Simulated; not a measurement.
# CoSi2: exchanged sites, part 3 of 3

This session takes CoSi2 and sets out to exchange atoms between two sublattices and find what the disorder costs.

DFT PBE, scalar-relativistic, plane waves, PAW.

## 6. The final cell at tighter settings

The COD entry's cell or inner coordinates are ideal or old and differ from later refinements, so a difference from it is no clean test against experiment.

input.yaml reads:

```yaml
crystal:
  lattice:
    - [5.432484, -0.009823, 5.427297]
    - [5.386188, 5.407955, 0.036473]
    - [0.034851, 5.409578, 5.382623]
  atoms:
    - { symbol: Co, position: [0.0026447889, 0.999952912, 0.4983698309], spin: 0.14 }
    - { symbol: Co, position: [0.992869594, 0.5076956959, 0.5020960442], spin: 0.12 }
    - { symbol: Si, position: [0.5016957858, 0.0006133835, 0.499989407] }
    - { symbol: Co, position: [0.4994105494, 0.4990376463, 0.4981349972] }
    - { symbol: Co, position: [0.99388569, 0.0029501857, 0.0056713914], spin: 0.12 }
    - { symbol: Co, position: [0.9982279779, 0.5016533559, 0.0005218826] }
    - { symbol: Co, position: [0.5000334478, 0.9983993916, 0.9981238968] }
    - { symbol: Co, position: [0.4940361117, 0.5008098196, 0.0012083636] }
    - { symbol: Si, position: [0.1239200846, 0.1296171196, 0.1226396602] }
    - { symbol: Si, position: [0.1181800766, 0.6258681049, 0.1252281306] }
    - { symbol: Si, position: [0.6313930356, 0.1305151772, 0.1003506664] }
    - { symbol: Si, position: [0.6294152783, 0.6206701216, 0.1206500686] }
    - { symbol: Co, position: [0.1476102121, 0.1193772982, 0.6178266246], spin: 1.04 }
    - { symbol: Si, position: [0.1234849662, 0.6240598728, 0.6286819496] }
    - { symbol: Si, position: [0.6379349829, 0.1292620813, 0.6283560653] }
    - { symbol: Si, position: [0.6306344585, 0.6009284568, 0.6307005447] }
    - { symbol: Si, position: [0.3559730467, 0.3949943668, 0.376408789] }
    - { symbol: Si, position: [0.3636763434, 0.8744245912, 0.3734234649] }
    - { symbol: Si, position: [0.8807690002, 0.3730621016, 0.377415956] }
    - { symbol: Si, position: [0.8974320976, 0.871899483, 0.3699020712] }
    - { symbol: Si, position: [0.3682388481, 0.378071854, 0.877547703] }
    - { symbol: Si, position: [0.3568857467, 0.8763640814, 0.8942072751] }
    - { symbol: Si, position: [0.8780683377, 0.3750350647, 0.8739426478] }
    - { symbol: Si, position: [0.8813313941, 0.8785905282, 0.8713052141] }
basis:
  ecutwfc: 420
kpoints:
  mp_grid: { grid: [4, 5, 5] }
hamiltonian:
  xc: pbe
scf:
  occupations: { method: gaussian, width: 0.1 }
  lower_state_search: "off"
  n_extra_bands: 12
output:
  forces: true
  stress: true
  eigenvalues: true
  populations: true
  dos:
    method: { smearing: { sigma: 0.1, scheme: gaussian } }
    projected: true
    de: 0.02
  write_density: true
  write_potential: true
  elf: true
  volumetric_format: npy
magnetization:
  spin_polarized: true
```

On the command line:

```bash
dft run input.yaml --threads 4 --pin off --max-ram 9216MiB --backend cpu --events-out ev --progress --plain --runs-dir out
```

The log of the run:

```text
Warning: the band count 112 (scf.n_extra_bands) hosts the net moment |M| = 1.4200 μB (N_el = 200) but caps the reachable moment at 2·n_bands − N_el = 24.0000 μB, below the 125 bands that the automatic rule leaves for it — a moment growing past the seed, or the majority channel's smearing tail, pins there with fewer empty majority states than that count leaves; raise or omit scf.n_extra_bands unless the cap is intended
Warning: RAYON_NUM_THREADS=4 ignored (pool sized by the plan → 4); use --threads N
scf.n_extra_bands = 12 over 100 filled bands (N_el = 200.0): the run solves 112 bands
Engine: dft, x86_64-unknown-linux-gnu
Pseudopotentials: kind: paw
Pseudopotential: Co, paw, valence charge 17, recommended cutoff 420 eV (normal), Co.paw
Pseudopotential: Si, paw, valence charge 4, recommended cutoff 420 eV (normal), Si.paw
Functional definition: PBE
  parameter kappa = 0.804
  parameter beta = 0.06672455060314922
  exchange = pbe_x(kappa = kappa, mu = beta*pi^2/3)
  correlation = pbe_c(beta = beta)
Crystal: 24 atoms, lattice volume = 314.459 Å³
Basis set: ecut = 420 eV, 6123 PW (Γ), exchange–correlation on 108×108×108 points (8 copies of the dense FFT grid, shifted against one another)
Bands: 112, of which v1, the nominal top of the filled ones, is band 100 counted from 1 (99 counted from 0)
Symmetry: 1 space group operations
Space group: P1 (ITA 1), of the structure as read, at distance tolerance 6.8e-5 Å
Magnetic group: BNS 1.1 (UNI 1), of the structure as read, at distance tolerance 6.8e-5 Å
k-points: 51 of 100 (time reversal used)
Non-local potential: Co, projectors of the file, l = 0: 3, l = 1: 2, l = 2: 3, l = 3: 1
Non-local potential: Si, projectors of the file, l = 0: 2, l = 1: 2, l = 2: 2
PAW form: soft (Blöchl's): semilocal exchange-correlation on the pseudo side does not see the compensation charge
PAW one-centre angular grid: Co, 590 points (default); XC on 64 Gauss nodes
PAW one-centre angular grid: Si, 110 points (default); XC on 64 Gauss nodes
Initial density: superposition of atomic densities (chi_scale 0.1, normalization cell)
Starting moments: Σ|m| = 1.42 μB on 4 of 24 sites
Initial wavefunctions: pseudopotential atomic-orbital guess
Functional: x = pbe(κ = 0.804, μ = 0.2195149727645171), c = pbe(β = 0.06672455060314922)
SCF iter   1: F=—  HF=-51201.358309 eV  |F-HF|=—  |Δ(HF+E_count)|=         —  Δρ=7.89e-2 (↑6.60e-2 ↓7.89e-2)  dr2=7.96e1  dr2_m=5.03e-1  M=0.575 μB ∫|m|=0.679 μB  β_m=0.30  ethr=3.10e-3  ⟨swp⟩=6.0  Hψ=46972  notcnv=0
preconditioner: auto → Kerker (q_TF=auto, 2.530 Å⁻¹)  [metal: Δε(μ)=0.001 eV  Ē_g=5.927 eV  σ=0.100 eV  W_gap=0.01  n_scr=72 (ndim 8)  ℏωp=24.4 eV  f_vac=0.000  D(μ)=8.31/eV (n_scr^D=58)]
spin=Collinear: Kerker preconditioning applied to the charge; magnetization (m = ρ↑ − ρ↓) channel mixes plain (no charge-response kernel on spin).
SCF iter   2: F=—  HF=-51196.047846 eV  |F-HF|=—  |Δ(HF+E_count)|=    5.31e0  Δρ=7.32e-2 (↑6.11e-2 ↓7.32e-2)  dr2=3.95e1  dr2_m=1.98e-1  M=1.348 μB ∫|m|=1.603 μB  β_m=0.30  ethr=3.10e-3  ⟨swp⟩=3.5  Hψ=25607  notcnv=0  defer=437
SCF iter   3: F=—  HF=-51194.591426 eV  |F-HF|=—  |Δ(HF+E_count)|=    1.46e0  Δρ=6.62e-2 (↑3.76e-2 ↓6.62e-2)  dr2=3.42e1  dr2_m=7.74e-1  M=0.375 μB ∫|m|=0.505 μB  β_m=0.30  ethr=3.10e-3  ⟨swp⟩=2.6  Hψ=24991  notcnv=0  defer=389
SCF iter   4: F=—  HF=-51192.485083 eV  |F-HF|=—  |Δ(HF+E_count)|=    2.11e0  Δρ=2.98e-2 (↑2.33e-2 ↓2.98e-2)  dr2=1.12e1  dr2_m=7.02e-2  M=1.077 μB ∫|m|=1.253 μB  β_m=0.30  ethr=3.10e-3  ⟨swp⟩=2.9  Hψ=22279  notcnv=0  defer=413
SCF iter   5: F=—  HF=-51190.740392 eV  |F-HF|=—  |Δ(HF+E_count)|=    1.74e0  Δρ=1.62e-2 (↑1.29e-2 ↓1.62e-2)  dr2=2.56e0  dr2_m=2.80e-2  M=0.807 μB ∫|m|=0.988 μB  β_m=0.30  ethr=3.10e-3  ⟨swp⟩=2.2  Hψ=21118  notcnv=0  defer=431
SCF iter   6: F=—  HF=-51190.670558 eV  |F-HF|=—  |Δ(HF+E_count)|=   6.98e-2  Δρ=7.07e-3 (↑7.04e-3 ↓7.07e-3)  dr2=6.19e-1  dr2_m=2.55e-3  M=0.891 μB ∫|m|=1.087 μB  β_m=0.30  ethr=1.28e-3  ⟨swp⟩=2.0  Hψ=12114  notcnv=0  defer=418
SCF iter   7: F=—  HF=-51190.658497 eV  |F-HF|=—  |Δ(HF+E_count)|=   1.21e-2  Δρ=6.13e-3 (↑3.73e-3 ↓6.13e-3)  dr2=2.66e-1  dr2_m=9.00e-3  M=0.948 μB ∫|m|=1.159 μB  β_m=0.30  ethr=3.10e-4  ⟨swp⟩=2.1  Hψ=13653  notcnv=0  defer=418
SCF iter   8: F=—  HF=-51190.643413 eV  |F-HF|=—  |Δ(HF+E_count)|=   1.51e-2  Δρ=2.75e-3 (↑2.75e-3 ↓2.68e-3)  dr2=5.75e-2  dr2_m=1.64e-3  M=0.910 μB ∫|m|=1.121 μB  β_m=0.30  ethr=1.33e-4  ⟨swp⟩=2.0  Hψ=15251  notcnv=0  defer=417
SCF iter   9: F=—  HF=-51190.657802 eV  |F-HF|=—  |Δ(HF+E_count)|=   1.44e-2  Δρ=5.91e-3 (↑3.61e-3 ↓5.91e-3)  dr2=2.31e-1  dr2_m=1.12e-2  M=0.980 μB ∫|m|=1.203 μB  β_m=1.00  ethr=2.87e-5  ⟨swp⟩=2.0  Hψ=14817  notcnv=0  defer=417
SCF iter  10: F=—  HF=-51190.661512 eV  |F-HF|=—  |Δ(HF+E_count)|=   3.71e-3  Δρ=4.14e-3 (↑3.23e-3 ↓4.14e-3)  dr2=1.56e-1  dr2_m=1.80e-3  M=1.011 μB ∫|m|=1.251 μB  β_m=1.00  ethr=2.87e-5  ⟨swp⟩=1.1  Hψ=12268  notcnv=0  defer=396
[... 6 lines left out ...]
spin-set hold released at iteration 15 (site moments' squared step at or under half its running peak, from the soft ceiling on): the magnetisation degrees of freedom join the quasi-Newton model from the next iteration; the mixer history was flushed
[... 9 lines left out ...]
SCF iter  25: F=—  HF=-51190.663316 eV  |F-HF|=—  |Δ(HF+E_count)|=   1.04e-5  Δρ=9.96e-5 (↑9.10e-5 ↓9.96e-5)  dr2=8.61e-5  dr2_m=1.47e-6  M=1.175 μB ∫|m|=1.473 μB  β_m=0.69  ethr=4.79e-9  ⟨swp⟩=2.0  Hψ=21176  notcnv=0  defer=380
SCF iter  26: F=—  HF=-51190.663312 eV  |F-HF|=—  |Δ(HF+E_count)|=   3.17e-6  Δρ=3.25e-5 (↑2.87e-5 ↓3.25e-5)  dr2=8.43e-6  dr2_m=3.23e-7  M=1.174 μB ∫|m|=1.473 μB  β_m=0.65  ethr=4.79e-9  ⟨swp⟩=2.0  Hψ=20773  notcnv=0  defer=380
SCF iter  27: F=—  HF=-51190.663313 eV  |F-HF|=—  |Δ(HF+E_count)|=   3.76e-7  Δρ=3.62e-5 (↑2.81e-5 ↓3.62e-5)  dr2=1.13e-5  dr2_m=1.24e-7  M=1.174 μB ∫|m|=1.472 μB  β_m=0.51  ethr=4.21e-9  ⟨swp⟩=2.0  Hψ=14852  notcnv=0  defer=380
SCF iter  28: F=—  HF=-51190.663313 eV  |F-HF|=—  |Δ(HF+E_count)|=   7.63e-8  Δρ=2.87e-5 (↑2.66e-5 ↓2.87e-5)  dr2=7.36e-6  dr2_m=2.94e-8  M=1.173 μB ∫|m|=1.471 μB  β_m=0.36  ethr=4.21e-9  ⟨swp⟩=2.0  Hψ=15339  notcnv=0  defer=380
SCF iter  29: F=—  HF=-51190.663312 eV  |F-HF|=—  |Δ(HF+E_count)|=   3.99e-7  Δρ=1.26e-5 (↑1.26e-5 ↓9.24e-6)  dr2=1.02e-6  dr2_m=2.32e-8  M=1.173 μB ∫|m|=1.471 μB  β_m=0.34  ethr=3.68e-9  ⟨swp⟩=2.0  Hψ=13056  notcnv=0  defer=380
SCF iter  30: F=—  HF=-51190.663312 eV  |F-HF|=—  |Δ(HF+E_count)|=   4.51e-8  Δρ=5.69e-6 (↑3.66e-6 ↓5.69e-6)  dr2=1.61e-7  dr2_m=3.13e-8  M=1.173 μB ∫|m|=1.471 μB  β_m=0.67  ethr=5.09e-10  ⟨swp⟩=2.0  Hψ=13565  notcnv=0  defer=380
SCF iter  31: F=—  HF=-51190.663312 eV  |F-HF|=—  |Δ(HF+E_count)|=   7.49e-8  Δρ=8.26e-6 (↑6.46e-6 ↓8.26e-6)  dr2=5.52e-7  dr2_m=1.10e-8  M=1.173 μB ∫|m|=1.471 μB  β_m=0.57  ethr=5.00e-11  ⟨swp⟩=15.7  Hψ=83272  notcnv=0  recentre
SCF iter  32: F=—  HF=-51190.663313 eV  |F-HF|=—  |Δ(HF+E_count)|=   3.17e-8  Δρ=1.51e-5 (↑9.40e-6 ↓1.51e-5)  dr2=1.54e-6  dr2_m=4.35e-8  M=1.173 μB ∫|m|=1.470 μB  β_m=0.37  ethr=8.06e-11  ⟨swp⟩=2.0  Hψ=21141  notcnv=0
SCF iter  33: F=—  HF=-51190.663312 eV  |F-HF|=—  |Δ(HF+E_count)|=   5.04e-8  Δρ=4.17e-6 (↑2.35e-6 ↓4.17e-6)  dr2=1.10e-7  dr2_m=3.36e-9  M=1.173 μB ∫|m|=1.470 μB  β_m=0.29  ethr=8.06e-11  ⟨swp⟩=2.0  Hψ=18131  notcnv=0
SCF iter  34: F=-51190.663312 eV  HF=-51190.663312 eV  |F-HF|=5.11e-9  |Δ(HF+E_count)|=   3.21e-9  Δρ=1.28e-6 (↑8.11e-7 ↓1.28e-6)  dr2=8.18e-9  dr2_m=6.28e-10  M=1.173 μB ∫|m|=1.470 μB  ethr=5.00e-11  ⟨swp⟩=7.0  Hψ=62526  notcnv=0
SCF 1 converged in 34 iterations: F = -51190.663312 eV  dr2 = 8.18e-9
SCF converged after 34 iterations
Magnetization: 1.1728 μB (100.5864 up, 99.4136 down)
Absolute magnetization: 1.4818 μB (∫|ρ↑−ρ↓|, with the PAW one-centre terms)
Spin contamination: 0.1875 ħ² per cell (⟨S²⟩ above its minimum at these occupations)
Per-site moments (μB) at R_I (Å): [(0.09287820382822325, 0.9342753936683174), (0.08989452025868086, 0.9338256724760334), (-0.004643612521307832, 0.9159746237683292), (0.012066695764519542, 0.9453160245368535), (0.09127393630407445, 0.934008237171642), (-0.009779566072069987, 0.951434241598775), (0.011772172530332296, 0.9453754059162544), (0.011451657638461713, 0.9501074390896407), (-0.0005133191266305599, 0.9515652955856843), (-0.00038175620147141596, 0.9519353770526329), (-0.0004238484460116983, 0.9406777281170997), (0.002723109213621423, 0.9542909955806349), (0.8822106333458358, 0.9159746237683292), (-0.0004898249204139501, 0.951434241598775), (0.0006402028567352018, 0.9444089348700687), (-0.0005017974139803551, 0.9403818475955763), (0.0009508427266597222, 0.9396179304794349), (0.002423807281221368, 0.9342753936683174), (-0.0024973513107471395, 0.9544658726977577), (-0.007063783880345248, 0.9338256724760334), (0.0018625750642051072, 0.9571736927877138), (0.0010758353803549544, 0.9393926210497882), (-0.0019406522339508957, 0.9514979957619321), (-0.002557978847800602, 0.9543731272675229)]
Free energy (F): -51190.663312 eV
Harris-Foulkes:  -51190.663312 eV  (|F-HF|=5.11e-9)
Internal energy: -51190.613139 eV  (E = F + TS)
E sigma→0 (E₀):  -51190.638226 eV
Entropy (-TS):   -0.050174 eV (-2.091 meV/atom)
Fermi energy:    12.669675 eV
--- Per-component energies (eV) ---
  E_band       = -2336.951910
  E_kinetic    = 4364.173793
  E_local      = -34067.296095  (includes V_loc(G=0)·N_el)
  E_nonlocal   = 4017.009809
  E_hartree    = 14874.158215
  E_xc         = -2187.808418
  E_vxc        = -2434.943134  (∫ρ·V_xc dr)
  E_paw        = -20329.940167  (= ΣΔE_a)
  E_vpaw       = -3964.211763  (= ΣTr[D̂ρ^β])
  E_aug_tail   = 0.000810  (compensation charges beyond the density's cutoff)
  E_ewald      = -17860.911086
  E_smearing   = -0.050174  (= −TS)
  E_closure    = 0.000000  (closes the sum)
  Σ components = -51190.663312   (vs F -51190.663312, Δ=0.00e0)
--- Forces (eV/Å), atoms counted from 1 ---
  atom   1  Co    -0.02676871     0.09200753    -0.03051879
  atom   2  Co     0.02057257    -0.05331813    -0.03434785
  atom   3  Si    -0.02948067    -0.11294855    -0.02699826
  atom   4  Co    -0.03495141     0.03131288     0.04071712
  atom   5  Co    -0.02980666    -0.04529727     0.02233183
  atom   6  Co     0.01323083     0.00547375     0.01692969
  atom   7  Co     0.04126724     0.03686379    -0.03506965
  atom   8  Co     0.04288663     0.02464924     0.03687607
  atom   9  Si     0.04421025     0.00489207     0.02314197
  atom  10  Si     0.09119682    -0.03062841     0.08570668
  atom  11  Si     0.05807853     0.14657277     0.08151111
  atom  12  Si     0.05066841     0.02661330     0.04205486
  atom  13  Co    -0.00214471     0.04396059     0.00151810
  atom  14  Si     0.02113237     0.00496170     0.04420844
  atom  15  Si     0.02395873     0.09078589     0.02521590
  atom  16  Si     0.08000904     0.15104230     0.05316067
  atom  17  Si    -0.00854102    -0.12780035    -0.07021630
  atom  18  Si     0.00708783    -0.10887100     0.00761211
  atom  19  Si     0.00246054    -0.01084239    -0.05538891
  atom  20  Si    -0.04500863    -0.07539281    -0.04487520
  atom  21  Si    -0.07940971    -0.03737375    -0.07874715
  atom  22  Si    -0.07182059    -0.12726311    -0.01195843
  atom  23  Si    -0.10385506     0.07843177    -0.09977499
  atom  24  Si    -0.06497583    -0.00782480     0.00691197
  max |Σ_I F_I| component: 7.02e-6 eV/Å
--- Stress (GPa, compression-positive) ---
        0.058094      -0.295603      -0.071370
       -0.295602      -0.378603      -0.320849
       -0.071370      -0.320849       0.098969
  P = ⅓ Tr σ = -0.0738 GPa (-0.738 kbar)
--- Band table (eV; the first three rows and the last of 102) ---
[... 4 lines left out ...]
--- Löwdin populations: 24 sites ---
  site symbol       q [e]    m [muB]
     0     Co     16.7095     0.0928
     1     Co     16.7059     0.0899
     2     Si      4.0926     0.0046
     3     Co     16.7012     0.0105
     4     Co     16.7063     0.0913
     5     Co     16.7069    -0.0100
     6     Co     16.7009     0.0103
     7     Co     16.6992     0.0097
     8     Si      3.9497     0.0022
     9     Si      3.9517     0.0022
    10     Si      3.9437    -0.0005
    11     Si      3.9916     0.0063
    12     Co     16.5657     0.8981
    13     Si      3.9498     0.0023
    14     Si      3.9391     0.0023
    15     Si      3.9435    -0.0007
    16     Si      3.9969     0.0050
    17     Si      3.9887     0.0088
    18     Si      4.0606    -0.0060
    19     Si      3.8805    -0.0205
    20     Si      3.9503     0.0032
    21     Si      3.9961     0.0053
    22     Si      4.0559    -0.0046
    23     Si      4.0606    -0.0062
  spilling = 0.013765 (of n_electrons = 200.000000)
```

It took 3.6 min on 4 threads of Intel Xeon 6975P-C (Granite Rapids), shared host; peak memory 2.9 GiB.

By site:

| atom | moment in the atom's sphere (μB) | Löwdin electrons |
| --- | --- | --- |
| Co1 | 0.09 | 16.71 |
| Co2 | 0.09 | 16.71 |
| Si3 | 0.00 | 4.09 |
| Co4 | 0.01 | 16.70 |
| Co5 | 0.09 | 16.71 |
| Co6 | -0.01 | 16.71 |
| Co7 | 0.01 | 16.70 |
| Co8 | 0.01 | 16.70 |
| Si9 | 0.00 | 3.95 |
| Si10 | 0.00 | 3.95 |
| Si11 | 0.00 | 3.94 |
| Si12 | 0.00 | 3.99 |
| Co13 | 0.88 | 16.57 |
| Si14 | 0.00 | 3.95 |
| Si15 | 0.00 | 3.94 |
| Si16 | 0.00 | 3.94 |
| Si17 | 0.00 | 4.00 |
| Si18 | 0.00 | 3.99 |
| Si19 | 0.00 | 4.06 |
| Si20 | -0.01 | 3.88 |
| Si21 | 0.00 | 3.95 |
| Si22 | 0.00 | 4.00 |
| Si23 | 0.00 | 4.06 |
| Si24 | 0.00 | 4.06 |

The Löwdin counts miss 2.75 of the 200 electrons, which the atomic orbitals do not span, so they are no charges.

States per atom in windows of 1 eV from the Fermi level (dos.tsv, pdos.tsv; Gaussians of 0.1 eV), as far up as the solved bands hold all states:

| from | to | total | Co 3d | Si 3p | Si 3s | Co 4s | Co 3p |
| --- | --- | --- | --- | --- | --- | --- | --- |
| -8 | -7 | 0.241 | 0.027 | 0.090 | 0.115 | 0.007 | 0.001 |
| -7 | -6 | 0.235 | 0.038 | 0.107 | 0.079 | 0.009 | 0.001 |
| -6 | -5 | 0.307 | 0.058 | 0.185 | 0.046 | 0.014 | 0.001 |
| -5 | -4 | 0.516 | 0.159 | 0.298 | 0.035 | 0.017 | 0.002 |
| -4 | -3 | 0.763 | 0.375 | 0.331 | 0.030 | 0.016 | 0.002 |
| -3 | -2 | 0.909 | 0.669 | 0.180 | 0.020 | 0.019 | 0.001 |
| -2 | -1 | 1.226 | 0.982 | 0.164 | 0.021 | 0.019 | 0.001 |
| -1 | 0 | 0.600 | 0.368 | 0.174 | 0.019 | 0.007 | 0.001 |
| 0 | 1 | 0.329 | 0.153 | 0.115 | 0.033 | 0.004 | 0.001 |

The projections are the largest ones alone and need not add up to the total; deeper states lie under the table's range.

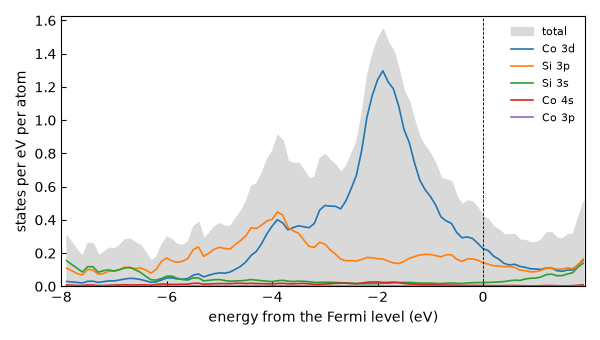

Total and projected density of states; the dashed line is the Fermi level, which lies in the gap where there is one.

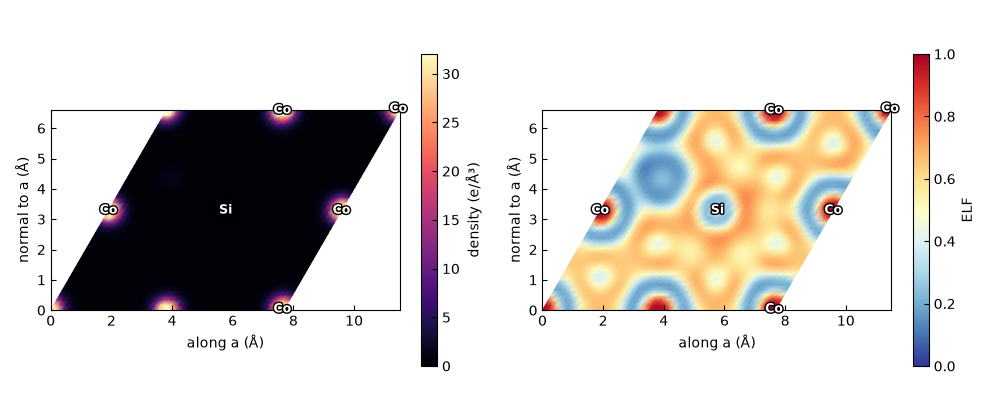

Density (left) and ELF (right) in a lattice plane of the grid's cell (edges 7.68 and 7.63 Å, at 0.001 of the third edge), which holds Co and Si. Only atoms in the plane are labelled; the density scale stops at 32.02 e/Å³. Both are smooth fields of the valence electrons: close to the nuclei they are not physical.

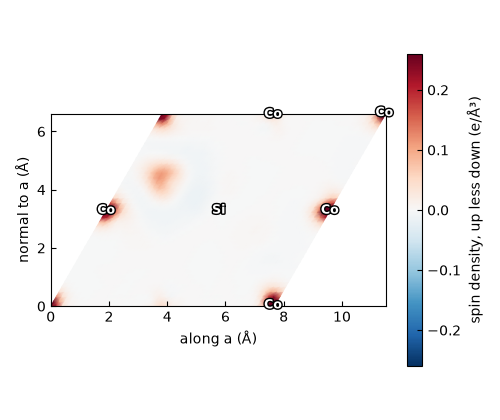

Spin density in a lattice plane of the grid's cell (edges 7.68 and 7.63 Å, at 0.001 of the third edge), which holds Co and Si.

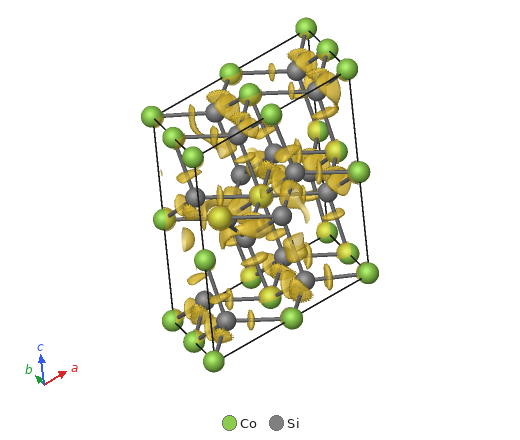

Surface of ELF = 0.72, drawn in one cell.

Outside the cores ELF peaks at 0.81 on the Si–Si line, 1.0 Å from Si; 0.78 on the Si–Co line, 0.8 Å from Si; 0.75 beside Si, off the lines to its neighbours, 0.9 Å from Si.

In this step's main run the largest force is 0.18 eV/Å and the pressure -0.1 GPa.

Neighbours within 1.2 times the sum of the covalent radii:

| atom → neighbour | mean count | mean length (Å) | spread (Å) |
| --- | --- | --- | --- |
| Co → Co | 0.75 | 2.41 | 0.00 |
| Co → Si | 7.50 | 2.36 | 0.12 |
| Si → Co | 3.75 | 2.36 | 0.12 |
| Si → Si | 3.50 | 2.59 | 0.08 |

Coordination numbers: Co 8-fold × 7, 10-fold × 1; Si 4-fold × 1, 6-fold × 1, 7-fold × 7, 8-fold × 6, 9-fold × 1.

| Item | Value |
| --- | --- |
| energy over the crystal (meV/atom) | 115.2 |
| energy an exchange (eV) | 2.77 |
| volume over the crystal's (ratio) | 1.021 |
| gap on the mesh (eV) | 0.00 |
| mean shift from the ideal sites (Å) | 0.09 |
| moment (μB/cell) | 1.2 |

## 7. What came out

This closing draws on all 3 parts.

| quantity | value |
| --- | --- |
| Co and Si exchanged on 5 pairs of sites drawn at random in a supercell of the crystal (run before this session) | energy over the crystal 301.3 meV/atom; energy an exchange 1.45 eV; volume over the crystal's 1.044; gap on the mesh 0.00 eV; mean shift from the ideal sites 0.80 Å |
| Co and Si exchanged on 3 pairs of sites drawn at random in a supercell of the crystal (run before this session) | energy over the crystal 311.2 meV/atom; energy an exchange 2.49 eV; volume over the crystal's 1.066; gap on the mesh 0.00 eV; mean shift from the ideal sites 0.27 Å |
| Co and Si exchanged on 1 pairs of sites drawn at random in a supercell of the crystal | energy over the crystal 115.2 meV/atom; energy an exchange 2.77 eV; volume over the crystal's 1.021; gap on the mesh 0.00 eV; mean shift from the ideal sites 0.09 Å; moment 1.2 μB/cell |

**Reading.** An exchange costs 2.77 eV with 1 pair and 1.45 eV each with 5. An atom leaves its site by 1.3 Å, so the lattice has not survived in every cell. Each cell is a single random draw in a small box, so another draw can give other numbers, unless the sites drawn are alike by symmetry. The crystal stands on its own mesh, so a few meV/atom of the differences may come from the meshes.
